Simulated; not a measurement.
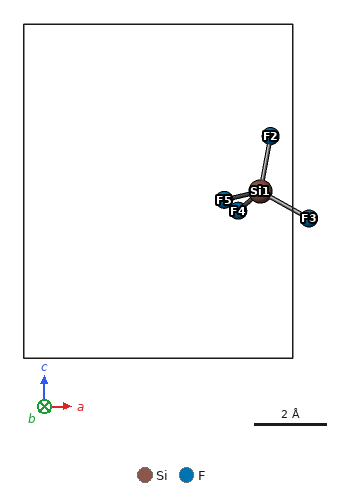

**Figure 1.** The structure as given in the input (ball-and-stick view of the cell of the calculation, with the vacuum cut short, along the b axis; atoms are numbered from 1 in the order of the input). An atom can appear more than once, as a periodic image.

**Single-point calculation, with input and output: SiF$_{4}$**

- system: SiF$_{4}$ (molecule in a box, 5 atoms in the cell)
- method: DFT PBE+D3(BJ), scalar-relativistic, plane waves, PAW, no spin polarisation

The structure derives from an entry of the Crystallography Open Database. It belongs to a series of runs on one base structure; here: the molecular layer at its places in the relaxed adsorbed structure. Figures and captions count atoms from 1; the log counts them from 0 in places.

Log:
```
Engine: dft, x86_64-unknown-linux-gnu
Pseudopotentials: kind: paw
Pseudopotential: Si, paw, valence charge 4, recommended cutoff 420 eV (normal), Si.paw
Pseudopotential: F, paw, valence charge 7, recommended cutoff 420 eV (normal), F.paw
Functional definition: PBE
  parameter kappa = 0.804
  parameter beta = 0.06672455060314922
  exchange = pbe_x(kappa = kappa, mu = beta*pi^2/3)
  correlation = pbe_c(beta = beta)
Crystal: 5 atoms, lattice volume = 1616.021 Å³
Basis set: ecut = 420 eV, 31577 PW (Γ), exchange–correlation on 120×120×360 points (8 copies of the dense FFT grid, shifted against one another)
Bands: 21, of which v1, the nominal top of the filled ones, is band 16 counted from 1 (15 counted from 0)
Symmetry: 1 space group operations
Space group: P1 (ITA 1), of the structure as read, at distance tolerance 1.2e-4 Å
k-points: 5 of 9 (time reversal used)
Non-local potential: Si, projectors of the file, l = 0: 2, l = 1: 2, l = 2: 2
Non-local potential: F, projectors of the file, l = 0: 2, l = 1: 2, l = 2: 1
PAW form: soft (Blöchl's): semilocal exchange-correlation on the pseudo side does not see the compensation charge
PAW one-centre angular grid: Si, 110 points (default); XC on 64 Gauss nodes
PAW one-centre angular grid: F, 110 points (default); XC on 64 Gauss nodes
Initial density: superposition of atomic densities (neutral atoms: chi_scale 0, normalization atom), corrected by the library's trained network
Initial wavefunctions: pseudopotential atomic-orbital guess
Functional: x = pbe(κ = 0.804, μ = 0.2195149727645171), c = pbe(β = 0.06672455060314922)
SCF iter   1: F=—  HF=-3873.907979 eV  |F-HF|=—  |Δ(HF+E_count)|=         —  Δρ=5.28e-4  dr2=9.59e-3  ethr=1.77e-3  p=-0.006 e·Å  D=-6.94e-4 V/Å  ΔV_dip=0.02 eV  dr2_dipole=5.11e-7  V_vac-E_F(+/−)=6.01/6.00 eV  ⟨swp⟩=7.4  Hψ=682  notcnv=0
efield: sawtooth ramp at fractional position 0.1277 (placed from the atoms, in the widest stretch of the axis that holds none; the zero of the levels goes with the place), width 0.0400; the density the first Hamiltonian is built on has a dipole p = -0.006 e·Å; the dipole correction subtracts the counter field D = -6.94e-4 V/Å, which shifts the + side's vacuum level by +0.02 eV against the − side's; the planar-averaged density in the ramp window peaks in size at 2.5e-7 e/Å³
preconditioner: auto → Resta (q_TF=auto, 1.419 Å⁻¹)  ε∞=1.1  [insulator: Δε(μ)=9.073 eV  Ē_g=12.002 eV  σ=0.100 eV  W_gap=1.00  n_scr=64 (ndim 8)  ℏωp=4.5 eV  f_vac=0.926  D(μ)=0.00/eV (n_scr^D=0)  ε∞_Penn≈1.1  vacuum switching on, ρ_ref=1.0e-2 e/Å³]
SCF iter   2: F=—  HF=-3873.906956 eV  |F-HF|=—  |Δ(HF+E_count)|=   1.02e-3  Δρ=3.04e-4  dr2=9.49e-4  ethr=3.00e-5  p=-0.008 e·Å  D=-8.75e-4 V/Å  ΔV_dip=0.02 eV  dr2_dipole=2.66e-8  V_vac-E_F(+/−)=6.07/6.05 eV  ⟨swp⟩=2.2  Hψ=227  notcnv=0
SCF iter   3: F=—  HF=-3873.907513 eV  |F-HF|=—  |Δ(HF+E_count)|=   5.58e-4  Δρ=1.26e-4  dr2=1.99e-4  ethr=2.97e-6  p=-0.008 e·Å  D=-9.22e-4 V/Å  ΔV_dip=0.02 eV  dr2_dipole=1.88e-9  V_vac-E_F(+/−)=6.11/6.09 eV  ⟨swp⟩=2.0  Hψ=183  notcnv=0
SCF iter   4: F=—  HF=-3873.907824 eV  |F-HF|=—  |Δ(HF+E_count)|=   3.11e-4  Δρ=3.75e-5  dr2=1.56e-5  ethr=6.21e-7  p=-0.008 e·Å  D=-9.41e-4 V/Å  ΔV_dip=0.02 eV  dr2_dipole=2.61e-9  V_vac-E_F(+/−)=6.12/6.10 eV  ⟨swp⟩=2.0  Hψ=151  notcnv=0  defer=1
SCF iter   5: F=—  HF=-3873.907985 eV  |F-HF|=—  |Δ(HF+E_count)|=   1.61e-4  Δρ=6.60e-6  dr2=4.04e-7  ethr=4.88e-8  p=-0.009 e·Å  D=-9.72e-4 V/Å  ΔV_dip=0.02 eV  dr2_dipole=8.81e-10  V_vac-E_F(+/−)=6.13/6.11 eV  ⟨swp⟩=2.0  Hψ=182  notcnv=0  defer=5
SCF iter   6: F=-3873.907986 eV  HF=-3873.907986 eV  |F-HF|=1.35e-7  |Δ(HF+E_count)|=   3.24e-7  Δρ=3.01e-6  dr2=7.26e-8  ethr=3.13e-10  p=-0.009 e·Å  D=-9.65e-4 V/Å  ΔV_dip=0.02 eV  dr2_dipole=2.64e-11  V_vac-E_F(+/−)=6.13/6.11 eV  ⟨swp⟩=17.2  Hψ=711  notcnv=0
SCF 1 converged in 6 iterations: F = -3873.907986 eV  dr2 = 7.26e-8
  greatest PAW one-centre occupation: 0.933 electrons in one spin orbital (limit 2), on the F atom at site 4 (counted from 0), in its partial waves of l = 0
SCF converged after 6 iterations
Free energy (F): -3873.907986 eV
Harris-Foulkes:  -3873.907986 eV  (|F-HF|=1.35e-7)
Internal energy: -3873.907986 eV  (E = F + TS)
E sigma→0 (E₀):  -3873.907986 eV
Fermi energy:    -5.757500 eV
Dipole field:    D = -0.000968 V/Å  (p = -0.008644 e·Å, saw-weighted, corrected)
Work function:   Φ+ = 6.1333 eV   Φ− = 6.1091 eV
Levels:          The Fermi level and band energies are counted from a zero that moves with the ramp; work functions are not
--- Per-component energies (eV) ---
  E_band       = -526.673892
  E_kinetic    = 872.101848
  E_local      = -9944.417198  (includes V_loc(G=0)·N_el)
  E_nonlocal   = 315.865834
  E_hartree    = 4476.163708
  E_xc         = -373.680755
  E_vxc        = -454.947698  (∫ρ·V_xc dr)
  E_paw        = -1315.508948  (= ΣΔE_a)
  E_vpaw       = -267.603919  (= ΣTr[D̂ρ^β])
  E_aug_tail   = 0.008349  (compensation charges beyond the density's cutoff)
  E_efield     = 0.000004  (sawtooth field / dipole correction)
  E_vefield    = -0.012087  (∫n·V_field dr)
  E_ewald      = 2095.626139
  E_disp       = -0.066966  (pairwise vdW)
  E_smearing   = -0.000000  (= −TS)
  E_closure    = 0.000000  (closes the sum)
  Σ components = -3873.907986   (vs F -3873.907986, Δ=0.00e0)
--- Forces (eV/Å), atoms counted from 1 ---
  atom   1  Si     0.00059898     0.11403902     0.00987482
  atom   2  F      0.01297872    -0.01618155     0.03341325
  atom   3  F     -0.05545759    -0.01982482    -0.00122282
  atom   4  F      0.07357926    -0.10351528    -0.01444050
  atom   5  F     -0.03170426     0.02547001    -0.02763243
  max |Σ_I F_I| component: 1.26e-5 eV/Å
--- Band table (eV; the first three rows and the last of 5) ---
  k-point 0: bands = ["-31.2855", "-30.4055", "-30.3756", "-30.3658", "-14.7838", "-12.9031", "-12.8873", "-12.8792", "-11.4227", "-11.4096", "-11.2528", "-11.2483", "-11.2374", "-10.3050", "-10.2944", "-10.2803", "-1.2370", "0.2403", "0.3940", "0.8981", "0.9180"]
  k-point 1: bands = ["-31.2855", "-30.4056", "-30.3756", "-30.3658", "-14.7837", "-12.9031", "-12.8872", "-12.8791", "-11.4226", "-11.4096", "-11.2535", "-11.2485", "-11.2373", "-10.3053", "-10.2944", "-10.2803", "-1.0597", "0.3993", "0.5032", "0.7080", "1.1508"]
  k-point 2: bands = ["-31.2855", "-30.4056", "-30.3756", "-30.3658", "-14.7837", "-12.9029", "-12.8874", "-12.8791", "-11.4227", "-11.4096", "-11.2531", "-11.2489", "-11.2373", "-10.3053", "-10.2944", "-10.2804", "-1.0598", "0.3913", "0.5062", "0.7080", "1.1552"]
  k-point 4: bands = ["-31.2855", "-30.4056", "-30.3756", "-30.3658", "-14.7836", "-12.9032", "-12.8872", "-12.8790", "-11.4227", "-11.4095", "-11.2534", "-11.2487", "-11.2373", "-10.3053", "-10.2944", "-10.2804", "-1.0601", "0.3981", "0.5050", "0.7084", "1.1544"]
```

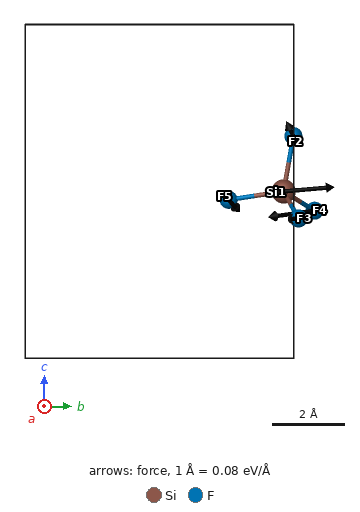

**Figure 2.** Forces on the atoms as black arrows (ball-and-stick view of the cell of the calculation, with the vacuum cut short, along the a axis; atoms are numbered from 1 in the order of the input). The largest act on F4 (0.13 eV/Å); Si1 (0.11 eV/Å); F3 (0.06 eV/Å); F5 (0.05 eV/Å), among others. The geometry is not a stationary point of this energy.

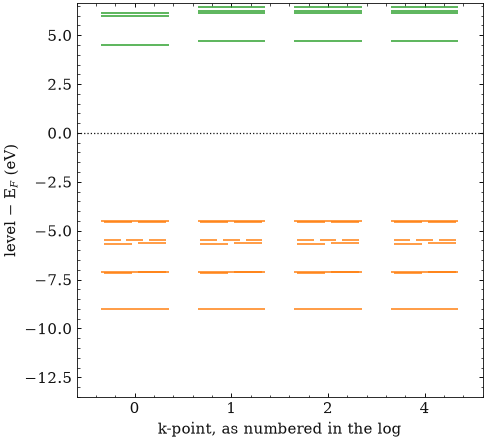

**Figure 3.** Kohn–Sham levels near the Fermi level (dotted) at the few k-points that the log prints; levels within 0.02 eV of each other stand side by side. Among these points the highest filled and lowest empty levels are 9.04 eV apart, which is the gap on the mesh.

This output came from the following input.

Input:
```yaml
crystal:
  lattice:
    - [8.6438581907, 0.0, 0.0]
    - [-4.3219290954, 7.4858007799, 0.0]
    - [0.0, 0.0, 24.9747504117]
  atoms:
    - { symbol: Si, position: [-0.1199247735, -0.0378157971, 0.6319300826] }
    - { symbol: F, position: [-0.0818887439, -0.0014587507, 0.6937146309] }
    - { symbol: F, position: [0.0608773014, 0.0178611008, 0.6017604317] }
    - { symbol: F, position: [-0.2024389639, 0.0771947913, 0.6104309751] }
    - { symbol: F, position: [-0.2543108939, -0.2428101385, 0.6225947652] }
basis:
  ecutwfc: 420
kpoints:
  mp_grid: { grid: [3, 3, 1] }
hamiltonian:
  xc: pbe
  dispersion: d3bj
scf:
  occupations: { method: gaussian, width: 0.1 }
output:
  forces: true
  eigenvalues: true
  write_density: true
  volumetric_format: npy
efield:
  axis: 3
  dipole_correction: true
  ramp_width: 0.04
```

Launched with:
```bash
dft run input.yaml --threads 4 --pin off --max-ram 10240MiB --backend cpu --events-out ev --progress --plain --runs-dir out
```

Results in brief:

| quantity | value |
| --- | --- |
| outcome | converged |
| electrons treated | 32 |
| free energy | −3873.9080 eV |
| Fermi energy | −5.757 eV |
| gap on the k-point mesh | 9.04 eV |
| largest force (length of the vector) | 0.128 eV/Å |
| hardware | 4 threads of Intel Xeon (Granite Rapids), 32 GiB of memory available, shared host |
| wall time | 5.1 s (CPU time 18 s) |
| peak memory | 1.6 GiB |
